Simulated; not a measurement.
C₁₂H: single-point calculation

- system: C₁₂H (slab, 13 atoms in the cell)
- method: DFT, PBE, plane waves, PAW, PAW set soft_1, no spin polarisation

The structure derives from a Materials Project entry. Figures and captions count atoms from 1; the log counts them from 0 in places.

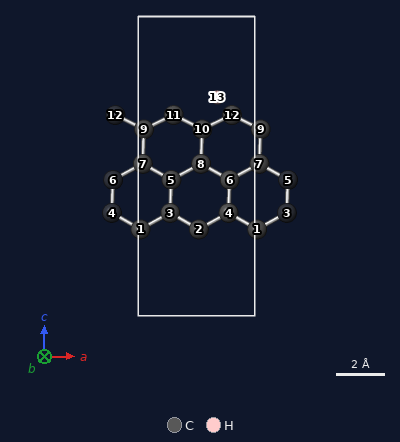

**Figure 1.** The structure (ball-and-stick view of the cell of the calculation, with the vacuum cut short, along the b axis; neighbours outside the cell are drawn fainter; atoms are numbered from 1 in the order of the input). An atom can appear more than once, as a periodic image.

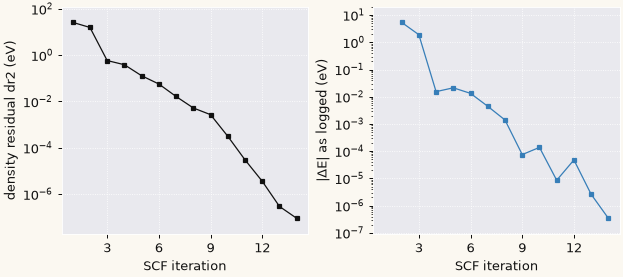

**Figure 2.** Convergence of the self-consistent field: density residual dr2 and size of the energy change against the SCF iteration. The residual falls at every step.

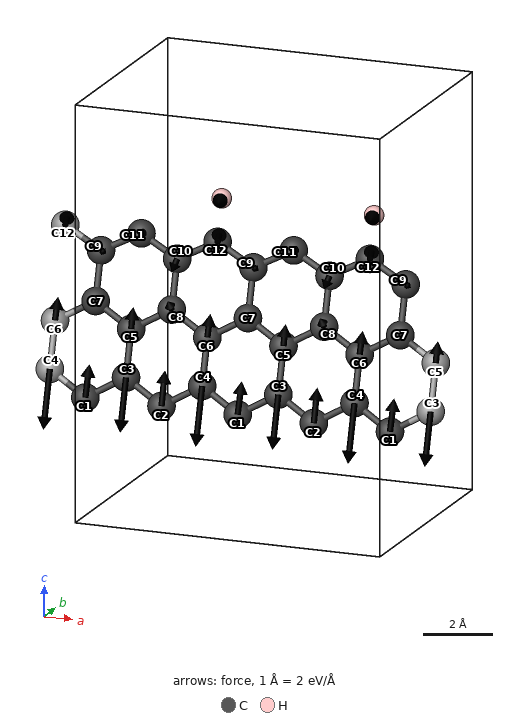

**Figure 3.** Forces on the atoms as black arrows (ball-and-stick view of the 2 × 1 repeat of the cell, with the vacuum cut short, seen slightly off an axis; neighbours outside the cell are drawn fainter; atoms are numbered from 1 in the order of the input); the smallest are left out. The largest act on C4 (3.58 eV/Å); C3 (3.26 eV/Å); C2 (2.08 eV/Å); C1 (1.96 eV/Å), among others. The geometry is not a stationary point of this energy.

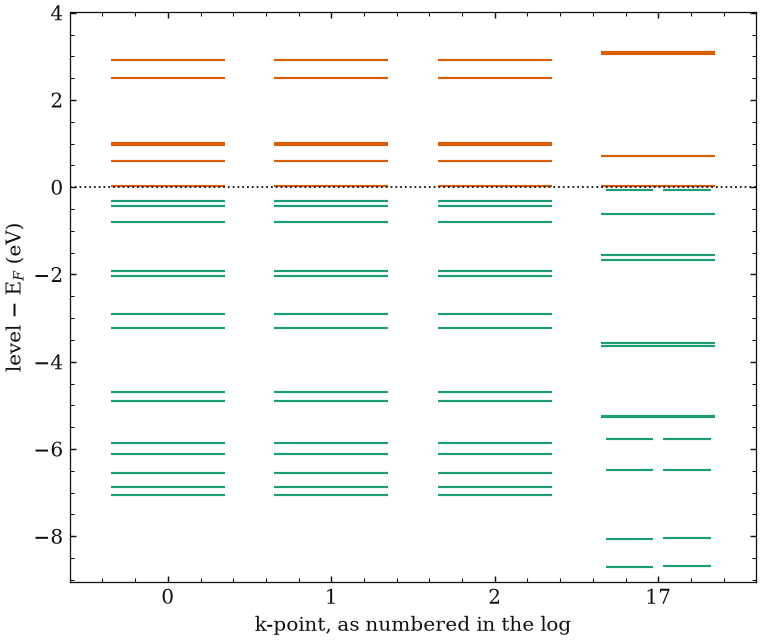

**Figure 4.** Kohn–Sham levels near the Fermi level (dotted) at the few k-points that the log prints; levels within 0.02 eV of each other stand side by side. The system is metallic on the full mesh.

These pictures come from the run below.

Input file
```yaml
crystal:
  lattice:
    - [4.9326910638, 0.0, 0.0]
    - [-1.2331727659, 8.7858796652, 0.0]
    - [0.0, 0.0, 20.2907143276]
  atoms:
    - { symbol: C, position: [0.0197005045, 0.0788020181, 0.1971345087] }
    - { symbol: C, position: [0.5197005045, 0.0788020181, 0.1971345087] }
    - { symbol: C, position: [0.2746256306, 0.0985025226, 0.2311704171] }
    - { symbol: C, position: [0.7746256306, 0.0985025226, 0.2311704171] }
    - { symbol: C, position: [0.2844758829, 0.1379035317, 0.2992422339] }
    - { symbol: C, position: [0.7844758829, 0.1379035317, 0.2992422339] }
    - { symbol: C, position: [0.0392966974, 0.1571967136, 0.3324023517] }
    - { symbol: C, position: [0.5392966974, 0.1571967136, 0.3324023517] }
    - { symbol: C, position: [0.0496769426, 0.1987212268, 0.4035397394] }
    - { symbol: C, position: [0.5496769426, 0.1987212268, 0.4035397394] }
    - { symbol: C, position: [0.3040736089, 0.2163107297, 0.4332382875] }
    - { symbol: C, position: [0.8040736089, 0.2163107297, 0.4332382875] }
    - { symbol: H, position: [0.6790736089, 0.4663107297, 0.4696659132] }
basis:
  xc_grid: 4
kpoints:
  mp_grid: { grid: [8, 4, 1] }
hamiltonian:
  xc: pbe
  pseudopotentials: { kind: paw, paw: { folder: soft_1 } }
scf:
  occupations: { method: gaussian, width: 0.1 }
output:
  forces: true
  eigenvalues: true
efield:
  axis: 3
  dipole_correction: true
  ramp_width: 0.04
```

Command:
```bash
dft run input.yaml --threads 4 --pin off --max-ram 12288MiB --backend cpu --events-out ev --progress --plain --runs-dir out
```

What the program printed
```
Engine: dft, aarch64-unknown-linux-gnu
Pseudopotentials: kind: paw
Pseudopotential: C, paw, valence charge 4, recommended cutoff 420 eV (normal), [file]
Pseudopotential: H, paw, valence charge 1, recommended cutoff 420 eV (normal), [file]
Functional definition: PBE
  parameter kappa = 0.804
  parameter beta = 0.06672455060314922
  exchange = pbe_x(kappa = kappa, mu = beta*pi^2/3)
  correlation = pbe_c(beta = beta)
Crystal: 13 atoms, lattice volume = 879.360 Å³
Basis set: ecut = 420 eV, 17169 PW (Γ), exchange–correlation on 144×240×576 points (64 copies of the dense FFT grid, shifted against one another)
Bands: 38, of which v1, the nominal top of the filled ones, is band 25 counted from 1 (24 counted from 0)
Symmetry: 1 space group operations
Space group: P1 (ITA 1), of the structure as read, at distance tolerance 9.6e-5 Å
k-points: 18 of 32 (time reversal used)
Non-local potential: C, projectors of the file, l = 0: 2, l = 1: 2, l = 2: 1
Non-local potential: H, projectors of the file, l = 0: 2, l = 1: 1
PAW form: soft (Blöchl's): semilocal exchange-correlation on the pseudo side does not see the compensation charge
PAW one-centre angular grid: C, 110 points (default); XC on 64 Gauss nodes
PAW one-centre angular grid: H, 110 points (default); XC on 64 Gauss nodes
Initial wavefunctions: pseudopotential atomic-orbital guess
Functional: x = pbe(κ = 0.804, μ = 0.2195149727645171), c = pbe(β = 0.06672455060314922)
SCF iter   1: F=—  HF=-3019.242593 eV  |F-HF|=—  |Δ(HF+E_count)|=         —  Δρ=4.76e-2  dr2=2.61e1  ethr=3.10e-3  p=-0.000 e·Å  D=-6.06e-7 V/Å  ΔV_dip=0.00 eV  dr2_dipole=1.33e0  V_vac-E_F(+/−)=8.59/8.59 eV  ⟨swp⟩=8.8  Hψ=3887  notcnv=0  defer=53
efield: sawtooth ramp at fractional position 0.8134 (placed from the atoms, in the widest stretch of the axis that holds none; the zero of the levels goes with the place), width 0.0400; the density the first Hamiltonian is built on has a dipole p = -0.000 e·Å; the dipole correction subtracts the counter field D = -6.06e-7 V/Å, which shifts the + side's vacuum level by +0.00 eV against the − side's; the planar-averaged density in the ramp window peaks in size at 6.6e-7 e/Å³
preconditioner: auto → LDOS  [metal: Δε(μ)=0.063 eV  Ē_g=12.924 eV  σ=0.100 eV  W_gap=0.34  n_scr=76 (ndim 8)  ℏωp=8.4 eV  f_vac=0.756  D(μ)=8.79/eV (n_scr^D=28)  β→1.0]
SCF iter   2: F=—  HF=-3013.839381 eV  |F-HF|=—  |Δ(HF+E_count)|=    5.40e0  Δρ=2.79e-2  dr2=1.57e1  ethr=3.10e-3  p=0.349 e·Å  D=7.17e-2 V/Å  ΔV_dip=-1.46 eV  dr2_dipole=2.28e0  V_vac-E_F(+/−)=5.55/7.01 eV  ⟨swp⟩=3.8  Hψ=1734  notcnv=0  defer=131
SCF iter   3: F=—  HF=-3011.935884 eV  |F-HF|=—  |Δ(HF+E_count)|=    1.90e0  Δρ=5.80e-3  dr2=5.85e-1  ethr=3.10e-3  p=0.111 e·Å  D=2.29e-2 V/Å  ΔV_dip=-0.46 eV  dr2_dipole=2.70e-2  V_vac-E_F(+/−)=6.48/6.94 eV  ⟨swp⟩=2.9  Hψ=1122  notcnv=0  defer=125
SCF iter   4: F=—  HF=-3011.951324 eV  |F-HF|=—  |Δ(HF+E_count)|=   1.54e-2  Δρ=3.99e-3  dr2=3.86e-1  ethr=1.19e-3  p=0.046 e·Å  D=9.37e-3 V/Å  ΔV_dip=-0.19 eV  dr2_dipole=2.67e-2  V_vac-E_F(+/−)=6.40/6.59 eV  ⟨swp⟩=2.2  Hψ=927  notcnv=0  defer=127
SCF iter   5: F=—  HF=-3011.930018 eV  |F-HF|=—  |Δ(HF+E_count)|=   2.13e-2  Δρ=3.14e-3  dr2=1.29e-1  ethr=7.88e-4  p=0.044 e·Å  D=9.11e-3 V/Å  ΔV_dip=-0.18 eV  dr2_dipole=5.02e-3  V_vac-E_F(+/−)=6.23/6.41 eV  ⟨swp⟩=2.1  Hψ=632  notcnv=0  defer=127
SCF iter   6: F=—  HF=-3011.916707 eV  |F-HF|=—  |Δ(HF+E_count)|=   1.33e-2  Δρ=1.80e-3  dr2=5.67e-2  ethr=2.63e-4  p=0.026 e·Å  D=5.25e-3 V/Å  ΔV_dip=-0.11 eV  dr2_dipole=4.77e-3  V_vac-E_F(+/−)=6.21/6.32 eV  ⟨swp⟩=1.7  Hψ=643  notcnv=0  defer=127
SCF iter   7: F=—  HF=-3011.912261 eV  |F-HF|=—  |Δ(HF+E_count)|=   4.45e-3  Δρ=1.03e-3  dr2=1.64e-2  ethr=1.16e-4  p=-0.002 e·Å  D=-4.66e-4 V/Å  ΔV_dip=0.01 eV  dr2_dipole=5.47e-5  V_vac-E_F(+/−)=6.21/6.20 eV  ⟨swp⟩=2.2  Hψ=799  notcnv=0  defer=127
SCF iter   8: F=—  HF=-3011.910856 eV  |F-HF|=—  |Δ(HF+E_count)|=   1.40e-3  Δρ=5.72e-4  dr2=5.24e-3  ethr=3.35e-5  p=-0.006 e·Å  D=-1.18e-3 V/Å  ΔV_dip=0.02 eV  dr2_dipole=5.77e-4  V_vac-E_F(+/−)=6.19/6.17 eV  ⟨swp⟩=1.2  Hψ=711  notcnv=0  defer=127
SCF iter   9: F=—  HF=-3011.910781 eV  |F-HF|=—  |Δ(HF+E_count)|=   7.52e-5  Δρ=3.81e-4  dr2=2.69e-3  ethr=1.07e-5  p=-0.011 e·Å  D=-2.31e-3 V/Å  ΔV_dip=0.05 eV  dr2_dipole=2.53e-5  V_vac-E_F(+/−)=6.21/6.16 eV  ⟨swp⟩=1.0  Hψ=609  notcnv=0  defer=127
SCF iter  10: F=—  HF=-3011.910643 eV  |F-HF|=—  |Δ(HF+E_count)|=   1.38e-4  Δρ=1.28e-4  dr2=3.14e-4  ethr=5.48e-6  p=-0.010 e·Å  D=-2.13e-3 V/Å  ΔV_dip=0.04 eV  dr2_dipole=2.21e-5  V_vac-E_F(+/−)=6.21/6.17 eV  ⟨swp⟩=1.0  Hψ=545  notcnv=0  defer=127
SCF iter  11: F=—  HF=-3011.910652 eV  |F-HF|=—  |Δ(HF+E_count)|=   8.58e-6  Δρ=4.36e-5  dr2=3.01e-5  ethr=6.40e-7  p=-0.010 e·Å  D=-1.96e-3 V/Å  ΔV_dip=0.04 eV  dr2_dipole=1.70e-6  V_vac-E_F(+/−)=6.21/6.17 eV  ⟨swp⟩=1.7  Hψ=745  notcnv=0  defer=127
SCF iter  12: F=—  HF=-3011.910604 eV  |F-HF|=—  |Δ(HF+E_count)|=   4.78e-5  Δρ=1.51e-5  dr2=3.58e-6  ethr=6.13e-8  p=-0.009 e·Å  D=-1.80e-3 V/Å  ΔV_dip=0.04 eV  dr2_dipole=2.20e-7  V_vac-E_F(+/−)=6.21/6.17 eV  ⟨swp⟩=1.9  Hψ=771  notcnv=0  defer=127
SCF iter  13: F=—  HF=-3011.910606 eV  |F-HF|=—  |Δ(HF+E_count)|=   2.61e-6  Δρ=4.99e-6  dr2=2.93e-7  ethr=7.30e-9  p=-0.008 e·Å  D=-1.72e-3 V/Å  ΔV_dip=0.03 eV  dr2_dipole=8.69e-10  V_vac-E_F(+/−)=6.21/6.18 eV  ⟨swp⟩=2.2  Hψ=931  notcnv=0  defer=127
SCF iter  14: F=-3011.910607 eV  HF=-3011.910607 eV  |F-HF|=1.80e-7  |Δ(HF+E_count)|=   3.43e-7  Δρ=2.69e-6  dr2=9.00e-8  ethr=2.04e-10  p=-0.008 e·Å  D=-1.70e-3 V/Å  ΔV_dip=0.03 eV  dr2_dipole=7.64e-9  V_vac-E_F(+/−)=6.21/6.18 eV  ⟨swp⟩=27.3  Hψ=5878  notcnv=0
SCF 1 converged in 14 iterations: F = -3011.910607 eV  dr2 = 9.00e-8
  greatest PAW one-centre occupation: 0.695 electrons in one spin orbital (limit 2), on the C atom at site 10 (counted from 0), in its partial waves of l = 0
SCF converged after 14 iterations
Free energy (F): -3011.910607 eV
Harris-Foulkes:  -3011.910607 eV  (|F-HF|=1.80e-7)
Internal energy: -3011.837025 eV  (E = F + TS)
E sigma→0 (E₀):  -3011.873816 eV
Entropy (-TS):   -0.073581 eV (-5.660 meV/atom)
Fermi energy:    -4.500573 eV
Dipole field:    D = -0.001759 V/Å  (p = -0.008548 e·Å, saw-weighted, corrected)
Work function:   Φ+ = 6.2108 eV   Φ− = 6.1751 eV
Levels:          The Fermi level and band energies are counted from a zero that moves with the ramp; work functions are not
--- Per-component energies (eV) ---
  E_band       = -603.384849
  E_kinetic    = 1045.408115
  E_local      = -14090.791645  (includes V_loc(G=0)·N_el)
  E_nonlocal   = 287.033284
  E_hartree    = 6467.913167
  E_xc         = -560.273113
  E_vxc        = -688.943436  (∫ρ·V_xc dr)
  E_paw        = -1199.309754  (= ΣΔE_a)
  E_vpaw       = -91.890819  (= ΣTr[D̂ρ^β])
  E_aug_tail   = -0.000459  (compensation charges beyond the density's cutoff)
  E_efield     = 0.000008  (sawtooth field / dipole correction)
  E_vefield    = -0.024724  (∫n·V_field dr)
  E_ewald      = 5038.183372
  E_smearing   = -0.073581  (= −TS)
  E_closure    = -0.000000  (closes the sum)
  Σ components = -3011.910607   (vs F -3011.910607, Δ=0.00e0)
--- Forces (eV/Å), atoms counted from 1 ---
  atom   1  C      0.08428208     0.37457981     1.92682840
  atom   2  C     -0.09082932     0.64979160     1.97818167
  atom   3  C     -0.02180594    -0.75490308    -3.16817096
  atom   4  C      0.02241992    -0.92772795    -3.45328329
  atom   5  C     -0.00275837     0.28278377     1.25039562
  atom   6  C      0.01423883     0.38071847     1.33815669
  atom   7  C      0.05579088    -0.04533342     0.18386415
  atom   8  C     -0.11282954    -0.31456497     0.54693793
  atom   9  C      0.28097288     0.11570842    -0.19560849
  atom  10  C     -0.19852386    -0.34752648    -0.75946973
  atom  11  C      0.09247105     0.40434666    -0.02880069
  atom  12  C     -0.51111147     1.45691429     0.39487497
  atom  13  H      0.38767385    -1.27492699    -0.01362178
  max |Σ_I F_I| component: 2.84e-4 eV/Å
--- Band table (eV; the first three rows and the last of 18) ---
  k-point 0: bands = ["-23.0721", "-21.4035", "-19.0636", "-18.9291", "-18.8500", "-17.2654", "-17.0593", "-15.2756", "-15.2564", "-14.6421", "-11.5571", "-11.3604", "-11.0507", "-10.6091", "-10.3538", "-9.3920", "-9.2008", "-7.7228", "-7.4163", "-6.5244", "-6.4124", "-5.2989", "-4.9387", "-4.8202", "-4.4832", "-3.8894", "-3.5329", "-3.4836", "-1.9919", "-1.5772", "-0.4517", "0.0124", "1.1054", "1.4062", "2.0217", "2.1539", "2.3537", "2.4684"]
  k-point 1: bands = ["-23.0722", "-21.4035", "-19.0636", "-18.9291", "-18.8500", "-17.2654", "-17.0593", "-15.2757", "-15.2564", "-14.6421", "-11.5571", "-11.3604", "-11.0508", "-10.6091", "-10.3538", "-9.3921", "-9.2008", "-7.7229", "-7.4163", "-6.5244", "-6.4124", "-5.2975", "-4.9385", "-4.8202", "-4.4823", "-3.8893", "-3.5338", "-3.4847", "-1.9919", "-1.5772", "-0.4535", "0.1731", "1.0873", "1.5077", "1.6436", "2.0821", "2.1503", "2.4393"]
  k-point 2: bands = ["-23.0722", "-21.4035", "-19.0636", "-18.9291", "-18.8500", "-17.2654", "-17.0593", "-15.2756", "-15.2564", "-14.6421", "-11.5571", "-11.3604", "-11.0510", "-10.6092", "-10.3537", "-9.3922", "-9.2008", "-7.7230", "-7.4164", "-6.5244", "-6.4124", "-5.2962", "-4.9382", "-4.8202", "-4.4813", "-3.8891", "-3.5346", "-3.4857", "-1.9918", "-1.5772", "-0.4533", "0.5197", "0.7516", "1.4984", "1.7074", "1.8860", "1.9598", "2.5304"]
  k-point 17: bands = ["-22.0023", "-21.9720", "-20.3764", "-20.3406", "-18.1135", "-18.0861", "-14.4396", "-14.4234", "-13.2041", "-13.1854", "-12.5592", "-12.5470", "-10.9910", "-10.9769", "-10.2818", "-10.2632", "-9.7613", "-9.7341", "-8.1507", "-8.0785", "-6.1675", "-6.0550", "-5.1102", "-4.5668", "-4.5558", "-4.4648", "-3.7925", "-1.4428", "-1.3997", "1.1608", "1.2184", "1.7287", "1.8459", "2.2892", "2.4279", "2.6289", "2.9731", "3.0689"]
```

Results in brief

```tsv
quantity	value
outcome	converged
electrons treated	49
free energy	−3011.9106 eV
Fermi energy	−4.501 eV
gap on the k-point mesh	none (metallic)
largest force (length of the vector)	3.576 eV/Å
hardware	4 threads of Arm Neoverse V2, 24 GiB of memory available, shared host
wall time	16 s (CPU time 61 s)
peak memory	1.8 GiB
```

Settings chosen away from the usual ones: basis.xc_grid set to 4; kpoints.mp_grid.grid set to [8, 4, 1] (from [6, 3, 1]); basis.ecutwfc removed.
